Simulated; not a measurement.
# Magnetic state of EuAgAs from several starts

Wanted: the moments of EuAgAs and the energy of each order that was tried.

Main program and level: unnamed code; PBEsol with U = 6 eV on Eu f; plane-wave spin-polarised DFT, collinear, default PAW files, self-consistent single point.

## 1. The starting structure

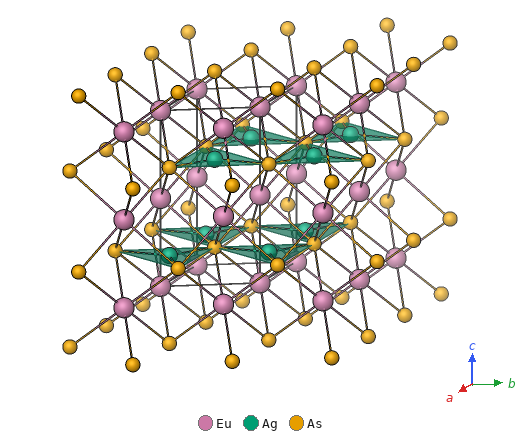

The starting structure, seen slightly off an axis (europium pink, silver teal, arsenic orange). 2×2×1 cells are drawn. Some periodic images of atoms are drawn too.

## 2. Run 1 (ferro ++)

The first start has every moment pointing the same way.

Input file input.yaml:

```yaml
crystal:
  lattice:
    - [4.516, 0.0, 0.0]
    - [-2.258, 3.9109707235, 0.0]
    - [0.0, 0.0, 8.107]
  atoms:
    - { symbol: Eu, position: [0.0, 0.0, 0.0], spin: 7.0 }
    - { symbol: Eu, position: [0.0, 0.0, 0.5], spin: 7.0 }
    - { symbol: Ag, position: [0.3333333333, 0.6666666667, 0.75] }
    - { symbol: Ag, position: [0.6666666667, 0.3333333333, 0.25] }
    - { symbol: As, position: [0.3333333333, 0.6666666667, 0.25] }
    - { symbol: As, position: [0.6666666667, 0.3333333333, 0.75] }
magnetization:
  spin_polarized: true
kpoints:
  mp_grid: { grid: [12, 12, 6] }
hamiltonian:
  xc: pbesol
  hubbard:
    sites: [{ species: Eu, l: f, u_eff: 6.0 }]
    projectors: ortho-atomic
scf:
  occupations: { method: fermi_dirac, width: 0.15 }
  lower_state_search: "off"
checkpoint:
  write: ground.run
  compress: false
  write_wavefunctions: false
  write_every: 100000
```

Launch:

```bash
$ dft run input.yaml --threads 4 --pin off --max-ram 8192MiB --backend cpu --events-out ev --progress --plain --runs-dir out
```

Numbers of over 12 decimals in the logs are rounded to 6 here.

The program printed:

```text
band count auto-derived: 71, from the close of a first SCF at 70 (N_el = 102.0; filled up to band 51; 70 by the electrons, moments and atoms)
Engine: dft, aarch64-unknown-linux-gnu
Pseudopotentials: kind: paw
Pseudopotential: Eu, paw, valence charge 17, recommended cutoff 420 eV (normal), Eu.paw
Pseudopotential: Ag, paw, valence charge 19, recommended cutoff 420 eV (normal), Ag.paw
Pseudopotential: As, paw, valence charge 15, recommended cutoff 420 eV (normal), As.paw
Functional definition: PBEsol
  exchange = pbesol_x
  correlation = pbesol_c
Crystal: 6 atoms, lattice volume = 143.185 Å³
Basis set: ecut = 420 eV, 2793 PW (Γ)
Bands: 70, of which v1, the nominal top of the filled ones, is band 51 counted from 1 (50 counted from 0)
Symmetry: 24 space group operations
Space group: P63/mmc (ITA 194), of the structure as read, at distance tolerance 5.2e-5 Å
Magnetic group: BNS 194.263 (UNI 1493), of the structure as read, at distance tolerance 5.2e-5 Å
k-points: 76 of 864
Non-local potential: Eu, projectors of the file, l = 0: 3, l = 1: 2, l = 2: 2, l = 3: 3
Non-local potential: Ag, projectors of the file, l = 0: 3, l = 1: 2, l = 2: 2, l = 3: 1
Non-local potential: As, projectors of the file, l = 0: 2, l = 1: 2, l = 2: 3, l = 3: 1
PAW form: soft (Blöchl's): semilocal exchange-correlation on the pseudo side does not see the compensation charge
PAW frozen core: Eu, regenerated for the run's functional, and the local potential with it (the file was generated under x = pbe(κ = 0.804, μ = 0.219515), c = pbe(β = 0.066725))
PAW frozen core: Ag, regenerated for the run's functional, and the local potential with it (the file was generated under x = pbe(κ = 0.804, μ = 0.219515), c = pbe(β = 0.066725))
PAW frozen core: As, regenerated for the run's functional, and the local potential with it (the file was generated under x = pbe(κ = 0.804, μ = 0.219515), c = pbe(β = 0.066725))
PAW one-centre angular grid: Eu, 590 points (default); XC on 64 Gauss nodes
PAW one-centre angular grid: Ag, 590 points (default); XC on 64 Gauss nodes
PAW one-centre angular grid: As, 590 points (default); XC on 64 Gauss nodes
Initial density: superposition of atomic densities (chi_scale 0.1, normalization cell)
Starting moments: Σ|m| = 14 μB on 2 of 6 sites
Initial wavefunctions: pseudopotential atomic-orbital guess
Functional: x = pbesol(κ = 0.804, μ = 0.123457), c = pbesol(β = 0.046)
SCF iter   1: F=—  HF=-42002.228735 eV  |F-HF|=—  |Δ(HF+E_count)|=         —  Δρ=2.48e-1 (↑2.48e-1 ↓1.85e-1)  dr2=1.66e1  dr2_m=5.99e1  M=14.286 μB ∫|m|=15.115 μB  β_m=1.00  ethr=3.10e-3  ⟨swp⟩=5.7  Hψ=34913  notcnv=0
preconditioner: auto → Kerker (q_TF=auto, 2.578 Å⁻¹)  [metal: Δε(μ)=0.020 eV  Ē_g=10.729 eV  σ=0.150 eV  W_gap=0.03  n_scr=36 (ndim 8)  ℏωp=24.4 eV  f_vac=0.000  D(μ)=1.55/eV (n_scr^D=2)]
spin=Collinear: Kerker preconditioning applied to the charge; magnetization (m = ρ↑ − ρ↓) channel mixes plain (no charge-response kernel on spin).
SCF iter   2: F=—  HF=-41985.424239 eV  |F-HF|=—  |Δ(HF+E_count)|=    1.68e1  Δρ=4.75e-2 (↑4.75e-2 ↓2.40e-2)  dr2=3.40e0  dr2_m=1.27e0  M=14.051 μB ∫|m|=14.629 μB  β_m=1.00  ethr=3.10e-3  ⟨swp⟩=3.5  Hψ=27905  notcnv=0  defer=59
SCF iter   3: F=—  HF=-41991.341847 eV  |F-HF|=—  |Δ(HF+E_count)|=    5.92e0  Δρ=1.43e-2 (↑1.43e-2 ↓7.93e-3)  dr2=7.26e-1  dr2_m=3.60e-2  M=14.024 μB ∫|m|=14.436 μB  β_m=1.00  ethr=3.10e-3  ⟨swp⟩=3.4  Hψ=25008  notcnv=0  defer=838
SCF iter   4: F=—  HF=-41996.793984 eV  |F-HF|=—  |Δ(HF+E_count)|=    5.45e0  Δρ=1.47e-2 (↑1.47e-2 ↓6.11e-3)  dr2=3.63e-1  dr2_m=6.16e-2  M=14.012 μB ∫|m|=14.340 μB  β_m=0.30  ethr=7.12e-4  ⟨swp⟩=3.8  Hψ=24888  notcnv=0  defer=847
SCF iter   5: F=—  HF=-42000.903446 eV  |F-HF|=—  |Δ(HF+E_count)|=    4.11e0  Δρ=5.35e-3 (↑3.17e-3 ↓5.35e-3)  dr2=4.24e-2  dr2_m=1.70e-2  M=14.020 μB ∫|m|=14.354 μB  β_m=1.00  ethr=3.56e-4  ⟨swp⟩=2.4  Hψ=18291  notcnv=0  defer=850
SCF iter   6: F=—  HF=-42002.412460 eV  |F-HF|=—  |Δ(HF+E_count)|=    1.51e0  Δρ=2.52e-3 (↑1.81e-3 ↓2.52e-3)  dr2=2.15e-2  dr2_m=9.53e-4  M=14.021 μB ∫|m|=14.343 μB  β_m=1.00  ethr=4.16e-5  ⟨swp⟩=2.3  Hψ=19895  notcnv=0  defer=850
SCF iter   7: F=—  HF=-42003.118524 eV  |F-HF|=—  |Δ(HF+E_count)|=   7.06e-1  Δρ=3.19e-3 (↑3.19e-3 ↓9.94e-4)  dr2=9.00e-3  dr2_m=4.66e-3  M=14.018 μB ∫|m|=14.326 μB  β_m=0.30  ethr=2.11e-5  ⟨swp⟩=2.5  Hψ=20636  notcnv=0  defer=850
SCF iter   8: F=—  HF=-42003.371250 eV  |F-HF|=—  |Δ(HF+E_count)|=   2.53e-1  Δρ=1.87e-3 (↑1.87e-3 ↓8.66e-4)  dr2=1.71e-3  dr2_m=2.29e-3  M=14.019 μB ∫|m|=14.327 μB  β_m=0.30  ethr=8.82e-6  ⟨swp⟩=2.1  Hψ=17286  notcnv=0  defer=838
Mixer restart at iter 8: flushing history
spin-set hold released at iteration 8 (site moments contracting): the magnetisation degrees of freedom join the quasi-Newton model from the next iteration; the mixer history was flushed
SCF iter   9: F=—  HF=-42003.494777 eV  |F-HF|=—  |Δ(HF+E_count)|=   1.24e-1  Δρ=1.08e-3 (↑1.08e-3 ↓9.46e-4)  dr2=3.28e-4  dr2_m=1.26e-3  M=14.019 μB ∫|m|=14.328 μB  β_m=0.65  ethr=1.68e-6  ⟨swp⟩=2.4  Hψ=17047  notcnv=0  defer=838
SCF iter  10: F=—  HF=-42003.621242 eV  |F-HF|=—  |Δ(HF+E_count)|=   1.26e-1  Δρ=1.80e-3 (↑1.80e-3 ↓3.50e-4)  dr2=2.31e-3  dr2_m=1.49e-3  M=14.019 μB ∫|m|=14.321 μB  β_m=0.52  ethr=3.22e-7  ⟨swp⟩=3.5  Hψ=25161  notcnv=0  defer=838
SCF iter  11: F=—  HF=-42003.619547 eV  |F-HF|=—  |Δ(HF+E_count)|=   1.70e-3  Δρ=4.08e-4 (↑4.08e-4 ↓3.36e-4)  dr2=3.70e-5  dr2_m=1.77e-4  M=14.020 μB ∫|m|=14.325 μB  β_m=0.76  ethr=3.22e-7  ⟨swp⟩=2.3  Hψ=17445  notcnv=0  defer=838
SCF iter  12: F=—  HF=-42003.619656 eV  |F-HF|=—  |Δ(HF+E_count)|=   1.09e-4  Δρ=1.28e-4 (↑1.28e-4 ↓7.90e-5)  dr2=1.39e-5  dr2_m=1.27e-5  M=14.020 μB ∫|m|=14.326 μB  β_m=0.88  ethr=3.63e-8  ⟨swp⟩=2.5  Hψ=17357  notcnv=0  defer=838
SCF iter  13: F=—  HF=-42003.619658 eV  |F-HF|=—  |Δ(HF+E_count)|=   2.30e-6  Δρ=1.46e-5 (↑1.40e-5 ↓1.46e-5)  dr2=2.95e-6  dr2_m=1.30e-8  M=14.020 μB ∫|m|=14.326 μB  β_m=0.94  ethr=1.36e-8  ⟨swp⟩=2.0  Hψ=12987  notcnv=0  defer=838
SCF iter  14: F=—  HF=-42003.619658 eV  |F-HF|=—  |Δ(HF+E_count)|=   5.13e-7  Δρ=3.38e-6 (↑3.38e-6 ↓3.35e-6)  dr2=1.33e-7  dr2_m=1.06e-9  M=14.020 μB ∫|m|=14.326 μB  β_m=0.79  ethr=2.89e-9  ⟨swp⟩=2.0  Hψ=16504  notcnv=0  defer=838
SCF iter  15: F=-42003.619658 eV  HF=-42003.619658 eV  |F-HF|=1.76e-8  |Δ(HF+E_count)|=   1.34e-7  Δρ=1.97e-6 (↑1.84e-6 ↓1.97e-6)  dr2=3.07e-8  dr2_m=9.92e-10  M=14.020 μB ∫|m|=14.326 μB  ethr=9.80e-11  ⟨swp⟩=9.7  Hψ=46274  notcnv=0
SCF 1, on 70 bands, converged in 15 iterations: F = -42003.619658 eV; the run's SCF on all bands comes behind
  greatest PAW one-centre occupation: 1.001 electrons in one spin orbital (limit 2), on the Ag atom at site 3 (counted from 0), in its partial waves of l = 0
The result of the SCF on 70 bands, without forces or a stress, told ahead of the SCF on all bands, whose result is the run's:
SCF converged after 15 iterations
Magnetization: 14.0197 μB (58.0098 up, 43.9902 down)
Absolute magnetization: 14.3242 μB (∫|ρ↑−ρ↓|, with the PAW one-centre terms)
Spin contamination: 0.0425 ħ² per cell (⟨S²⟩ above its minimum at these occupations)
Per-site moments (μB) at R_I (Å): [(6.934860, 1.362237), (6.934860, 1.362237), (-0.010575, 1.075517), (-0.010575, 1.075517), (-0.048508, 1.075517), (-0.048508, 1.075517)]
Free energy (F): -42003.619658 eV
Harris-Foulkes:  -42003.619658 eV  (|F-HF|=1.76e-8)
Internal energy: -42003.582241 eV  (E = F + TS)
E sigma→0 (E₀):  -42003.600949 eV
Entropy (-TS):   -0.037417 eV (-6.236 meV/atom)
Fermi energy:    12.632826 eV
--- Per-component energies (eV) ---
  E_band       = -1035.401858
  E_kinetic    = 1961.529326
  E_local      = -12589.125027  (includes V_loc(G=0)·N_el)
  E_nonlocal   = -202.373652
  E_hartree    = 5844.158193
  E_xc         = -875.037016
  E_vxc        = -1030.146418  (∫ρ·V_xc dr)
  E_hubbard    = 0.315779  (on-site DFT+U / exact-exchange correction)
  E_vhub       = -41.161704  (the Hubbard potential's part of the band-sum identity)
  E_paw        = -23840.058685  (= ΣΔE_a)
  E_vpaw       = -822.439508  (= ΣTr[D̂ρ^β])
  E_aug_tail   = 0.000599  (compensation charges beyond the density's cutoff)
  E_ewald      = -12306.743755
  E_core_change = 3.751998  (= ΣΔE_core)
  E_smearing   = -0.037417  (= −TS)
  E_closure    = 0.000000  (closes the sum)
  Σ components = -42003.619658   (vs F -42003.619658, Δ=0.00e0)
--- Band table (eV; the first three rows and the last of 152) ---
  k-point 0 ↑: bands = [... 47 lower, 10.7559, 10.7559, 10.7587, 10.7607, 10.7722, 10.7722, 11.7003, 11.7003, ... 15 higher]
  k-point 1 ↑: bands = [... 47 lower, 10.7404, 10.7404, 10.7534, 10.7534, 10.7587, 10.7605, 11.6787, 11.7832, ... 15 higher]
  k-point 2 ↑: bands = [... 47 lower, 10.7095, 10.7408, 10.7408, 10.7445, 10.7591, 10.7602, 11.1813, 12.0006, ... 15 higher]
  k-point 75 ↓: bands = [... 47 lower, 16.1593, 16.6301, 16.6301, 17.0834, 17.0834, 18.2283, 18.2283, 18.2698, ... 15 higher]
Bands: 71, of which v1, the nominal top of the filled ones, is band 51 counted from 1 (50 counted from 0)
Initial density: handed on by an earlier stage of this run
Starting moments: Σ|m| = 14 μB on 2 of 6 sites; this step starts from the density that it was given
iter 1 solved again at ethr=2.01e-8 eV; its pass at ethr=3.10e-3 eV (dr2=2.05e-5 eV) is discarded
SCF iter   1: F=—  HF=-42003.619657 eV  |F-HF|=—  |Δ(HF+E_count)|=         —  Δρ=1.97e-6 (↑1.83e-6 ↓1.97e-6)  dr2=3.03e-8  dr2_m=1.07e-9  M=14.020 μB ∫|m|=14.326 μB  β_m=0.30  ethr=2.01e-8  ⟨swp⟩=4.8  Hψ=84411  notcnv=0
preconditioner: auto → Kerker (q_TF=auto, 2.578 Å⁻¹)  [metal: Δε(μ)=0.018 eV  Ē_g=12.117 eV  σ=0.150 eV  W_gap=0.03  n_scr=36 (ndim 8)  ℏωp=24.4 eV  f_vac=0.000  D(μ)=0.40/eV (n_scr^D=0)]
spin=Collinear: Kerker preconditioning applied to the charge; magnetization (m = ρ↑ − ρ↓) channel mixes plain (no charge-response kernel on spin).
SCF iter   2: F=-42003.619658 eV  HF=-42003.619658 eV  |F-HF|=8.96e-9  |Δ(HF+E_count)|=   2.13e-7  Δρ=1.56e-6 (↑1.48e-6 ↓1.56e-6)  dr2=2.24e-8  dr2_m=5.23e-10  M=14.020 μB ∫|m|=14.326 μB  ethr=2.97e-11  ⟨swp⟩=6.9  Hψ=35418  notcnv=0
SCF 2 converged in 2 iterations: F = -42003.619658 eV  dr2 = 2.24e-8
SCF converged after 17 iterations (15 of them on 70 bands)
Magnetization: 14.0197 μB (58.0098 up, 43.9902 down)
Absolute magnetization: 14.3242 μB (∫|ρ↑−ρ↓|, with the PAW one-centre terms)
Spin contamination: 0.0425 ħ² per cell (⟨S²⟩ above its minimum at these occupations)
Per-site moments (μB) at R_I (Å): [(6.934859, 1.362237), (6.934859, 1.362237), (-0.010575, 1.075517), (-0.010575, 1.075517), (-0.048507, 1.075517), (-0.048507, 1.075517)]
Free energy (F): -42003.619658 eV
Harris-Foulkes:  -42003.619658 eV  (|F-HF|=8.96e-9)
Internal energy: -42003.582241 eV  (E = F + TS)
E sigma→0 (E₀):  -42003.600949 eV
Entropy (-TS):   -0.037417 eV (-6.236 meV/atom)
Fermi energy:    12.632825 eV
--- Per-component energies (eV) ---
  E_band       = -1035.403695
  E_kinetic    = 1961.529268
  E_local      = -12589.125205  (includes V_loc(G=0)·N_el)
  E_nonlocal   = -202.375183
  E_hartree    = 5844.158482
  E_xc         = -875.037068
  E_vxc        = -1030.146475  (∫ρ·V_xc dr)
  E_hubbard    = 0.315779  (on-site DFT+U / exact-exchange correction)
  E_vhub       = -41.161715  (the Hubbard potential's part of the band-sum identity)
  E_paw        = -23840.057155  (= ΣΔE_a)
  E_vpaw       = -822.439849  (= ΣTr[D̂ρ^β])
  E_aug_tail   = 0.000599  (compensation charges beyond the density's cutoff)
  E_ewald      = -12306.743755
  E_core_change = 3.751998  (= ΣΔE_core)
  E_smearing   = -0.037417  (= −TS)
  E_closure    = 0.000000  (closes the sum)
  Σ components = -42003.619658   (vs F -42003.619658, Δ=0.00e0)
--- Band table (eV; the first three rows and the last of 152) ---
  k-point 0 ↑: bands = [... 47 lower, 10.7559, 10.7559, 10.7587, 10.7607, 10.7722, 10.7722, 11.7003, 11.7003, ... 16 higher]
  k-point 1 ↑: bands = [... 47 lower, 10.7404, 10.7404, 10.7534, 10.7534, 10.7587, 10.7606, 11.6786, 11.7832, ... 16 higher]
  k-point 2 ↑: bands = [... 47 lower, 10.7095, 10.7408, 10.7408, 10.7445, 10.7591, 10.7602, 11.1813, 12.0006, ... 16 higher]
  k-point 75 ↓: bands = [... 47 lower, 16.1593, 16.6301, 16.6301, 17.0834, 17.0834, 18.2283, 18.2283, 18.2698, ... 16 higher]
Occupation matrices written to <dir>
```

Run time: 79 s. Hardware: 4 threads of Arm Neoverse V1, shared host; peak memory 1.5 GiB.

Reading the cycles: dr2 is the Hartree energy of the density residual (eV), the measure of convergence; HF is the Harris–Foulkes estimate of the energy, which meets the free energy F at convergence.

Site moment by atom:

| atom | site moment (μB) |
| --- | --- |
| Eu1 | 6.93 |
| Eu2 | 6.93 |
| Ag3 | -0.01 |
| Ag4 | -0.01 |
| As5 | -0.05 |
| As6 | -0.05 |

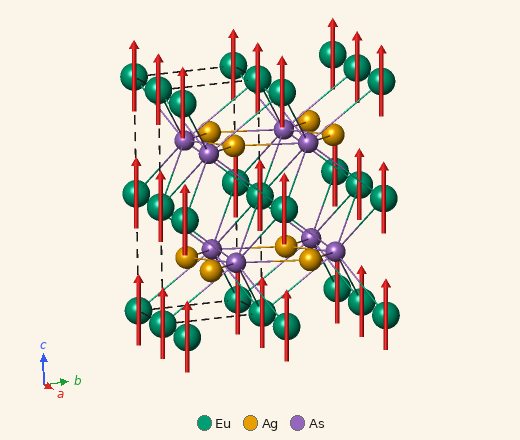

Site moment as arrows, the longest 6.93 μB. Up and down stand for the sign. Arrows give size and sign along the axis of quantisation, drawn up and down the page. Bonds to atoms that aren't drawn are left out. 2×2×1 cells are drawn. Some periodic images of atoms are drawn too.

The run ends ferromagnetic, with moments up to 6.93 μB.

## 3. Start 2: antiferro +−

Opposed moments come next; the k mesh has the same density, so that energies compare.

Changes to input.yaml since step 2:

```diff
@@ -7,3 +7,3 @@
     - { symbol: Eu, position: [0.0, 0.0, 0.0], spin: 7.0 }
-    - { symbol: Eu, position: [0.0, 0.0, 0.5], spin: 7.0 }
+    - { symbol: Eu, position: [0.0, 0.0, 0.5], spin: -7.0 }
     - { symbol: Ag, position: [0.3333333333, 0.6666666667, 0.75] }
```

The program printed:

```text
[...]
Crystal: 6 atoms, lattice volume = 143.185 Å³
Basis set: ecut = 420 eV, 2793 PW (Γ)
Bands: 70, of which v1, the nominal top of the filled ones, is band 51 counted from 1 (50 counted from 0)
Symmetry: 12 space group operations
[...]
k-points: 100 of 864
[...]
Starting moments: Σ|m| = 14 μB on 2 of 6 sites
Starting magnetic order: altermagnet, g-wave, bulk spin-momentum locking; spin-degenerate planes through Γ normal to [0 0 1], [1 -1 0], [1 2 0], [2 1 0] of the run's lattice
[...]
SCF iter   1: F=—  HF=-42002.361201 eV  |F-HF|=—  |Δ(HF+E_count)|=         —  Δρ=2.19e-1 (↑2.19e-1 ↓2.19e-1)  dr2=1.64e1  dr2_m=5.99e1  M=0.000 μB ∫|m|=15.051 μB  β_m=1.00  ethr=3.10e-3  ⟨swp⟩=5.8  Hψ=47577  notcnv=0
[...]
SCF iter  10: F=—  HF=-42003.561487 eV  |F-HF|=—  |Δ(HF+E_count)|=   6.75e-2  Δρ=3.25e-4 (↑3.25e-4 ↓3.25e-4)  dr2=3.51e-4  dr2_m=3.29e-5  M=0.000 μB ∫|m|=14.307 μB  β_m=0.30  ethr=2.01e-7  ⟨swp⟩=3.0  Hψ=26850  notcnv=0  defer=1028
[...]
spin-set hold released at iteration 10 (settled: charge residual and site-moment steps within their bounds): the magnetisation degrees of freedom join the quasi-Newton model from the next iteration; the mixer history was flushed
SCF iter  11: F=—  HF=-42003.589400 eV  |F-HF|=—  |Δ(HF+E_count)|=   2.79e-2  Δρ=3.16e-4 (↑3.16e-4 ↓3.16e-4)  dr2=1.25e-4  dr2_m=9.52e-5  M=0.000 μB ∫|m|=14.305 μB  β_m=0.62  ethr=2.01e-7  ⟨swp⟩=2.2  Hψ=21748  notcnv=0  defer=1028
[...]
SCF iter  16: F=-42003.617626 eV  HF=-42003.617626 eV  |F-HF|=4.95e-8  |Δ(HF+E_count)|=   7.10e-9  Δρ=2.68e-6 (↑2.68e-6 ↓2.67e-6)  dr2=7.41e-8  dr2_m=9.40e-10  M=-0.000 μB ∫|m|=14.303 μB  ethr=9.80e-11  ⟨swp⟩=14.2  Hψ=61186  notcnv=0
SCF 1, on 70 bands, converged in 16 iterations: F = -42003.617626 eV; the run's SCF on all bands comes behind
[...]
SCF converged after 16 iterations
Magnetization: -0.0000 μB (51.0000 up, 51.0000 down)
Absolute magnetization: 14.3069 μB (∫|ρ↑−ρ↓|, with the PAW one-centre terms)
[...]
Per-site moments (μB) at R_I (Å): [(6.942103, 1.362237), (-6.942103, 1.362237), (1.3854022882879808e-8, 1.075517), (1.3854023024406436e-8, 1.075517), (1.413570361309259e-8, 1.075517), (1.4135703400124148e-8, 1.075517)]
Free energy (F): -42003.617626 eV
[...]
Internal energy: -42003.581774 eV  (E = F + TS)
E sigma→0 (E₀):  -42003.599700 eV
Entropy (-TS):   -0.035852 eV (-5.975 meV/atom)
Fermi energy:    12.672095 eV
[...]
--- Band table (eV; the first three rows and the last of 200) ---
  k-point 0 ↑: bands = [... 47 lower, 11.7655, 11.9242, 12.4675, 12.9665, 12.9665, 13.4703, 13.7873, 14.3530, ... 15 higher]
  k-point 1 ↑: bands = [... 47 lower, 11.8255, 11.8255, 12.7707, 12.8523, 12.8523, 13.4458, 14.0295, 14.4334, ... 15 higher]
  k-point 2 ↑: bands = [... 47 lower, 11.9860, 11.9860, 12.6003, 12.6003, 13.0746, 13.3963, 14.6442, 14.6625, ... 15 higher]
  k-point 99 ↓: bands = [... 47 lower, 10.7371, 10.7778, 11.4520, 11.4520, 13.5726, 13.5726, 15.9286, 16.0519, ... 15 higher]
Bands: 71, of which v1, the nominal top of the filled ones, is band 51 counted from 1 (50 counted from 0)
[...]
SCF iter   2: F=-42003.617626 eV  HF=-42003.617626 eV  |F-HF|=2.54e-8  |Δ(HF+E_count)|=   7.12e-8  Δρ=1.82e-6 (↑1.82e-6 ↓1.81e-6)  dr2=4.60e-8  dr2_m=6.17e-10  M=-0.000 μB ∫|m|=14.303 μB  ethr=7.16e-11  ⟨swp⟩=10.3  Hψ=62021  notcnv=0
SCF 2 converged in 2 iterations: F = -42003.617626 eV  dr2 = 4.60e-8
SCF converged after 18 iterations (16 of them on 70 bands)
Magnetization: -0.0000 μB (51.0000 up, 51.0000 down)
Absolute magnetization: 14.3069 μB (∫|ρ↑−ρ↓|, with the PAW one-centre terms)
[...]
Per-site moments (μB) at R_I (Å): [(6.942103, 1.362237), (-6.942103, 1.362237), (2.02061785670844e-9, 1.075517), (2.020617847348087e-9, 1.075517), (-3.2803840466628675e-9, 1.075517), (-3.2803835301264838e-9, 1.075517)]
Free energy (F): -42003.617626 eV
[...]
Internal energy: -42003.581774 eV  (E = F + TS)
E sigma→0 (E₀):  -42003.599700 eV
Entropy (-TS):   -0.035852 eV (-5.975 meV/atom)
Fermi energy:    12.672104 eV
[...]
--- Band table (eV; the first three rows and the last of 200) ---
  k-point 0 ↑: bands = [... 47 lower, 11.7655, 11.9242, 12.4675, 12.9665, 12.9665, 13.4703, 13.7873, 14.3530, ... 16 higher]
  k-point 1 ↑: bands = [... 47 lower, 11.8255, 11.8255, 12.7707, 12.8524, 12.8524, 13.4458, 14.0295, 14.4334, ... 16 higher]
  k-point 2 ↑: bands = [... 47 lower, 11.9860, 11.9860, 12.6003, 12.6003, 13.0746, 13.3963, 14.6442, 14.6625, ... 16 higher]
  k-point 99 ↓: bands = [... 47 lower, 10.7372, 10.7778, 11.4520, 11.4520, 13.5726, 13.5726, 15.9286, 16.0519, ... 16 higher]
Occupation matrices written to <dir>
```

Wall time 98 s (4 threads); peak memory 1.9 GiB; 6.4 min of CPU time.

Site moment by atom:

| atom | site moment (μB) |
| --- | --- |
| Eu1 | 6.94 |
| Eu2 | -6.94 |
| Ag3 | 0.00 |
| Ag4 | 0.00 |
| As5 | 0.00 |
| As6 | 0.00 |

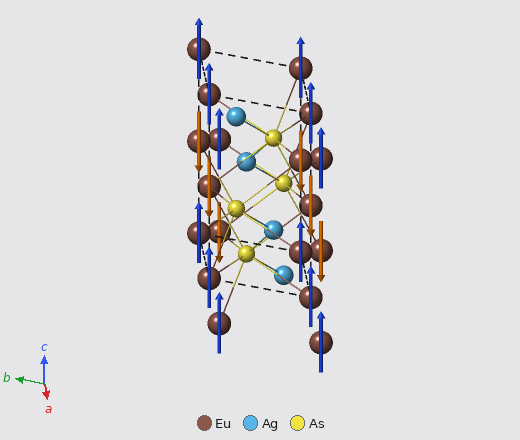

Site moment as arrows, the longest 6.94 μB. Up and down stand for the sign. Arrows give size and sign along the axis of quantisation, drawn up and down the page. The two directions have two colours. Bonds to atoms that aren't drawn are left out. 2×1×1 cells are drawn. Some periodic images of atoms are drawn too.

The run ends antiferromagnetic, with moments up to 6.94 μB, 0.339 meV an atom above the first run in free energy.

(Part 1 of 2 ends here.)

[Logs and program files are shortened in this print: banners, set-up blocks, solver, clock and traceback lines can be left out without a mark of their own.]

[Logs are printed without paths, hosts, clocks, repeated set-up lines and the standing remarks that a program may print on its own settings, such as how far it seeks lower states.]

[Hosts, paths, dates, database ids (printed as entryN), source tags and the programs' standing remarks are cut or masked in the printed files.]

[Where a cell is said to come from a database of computed structures, the database is the Materials Project.]
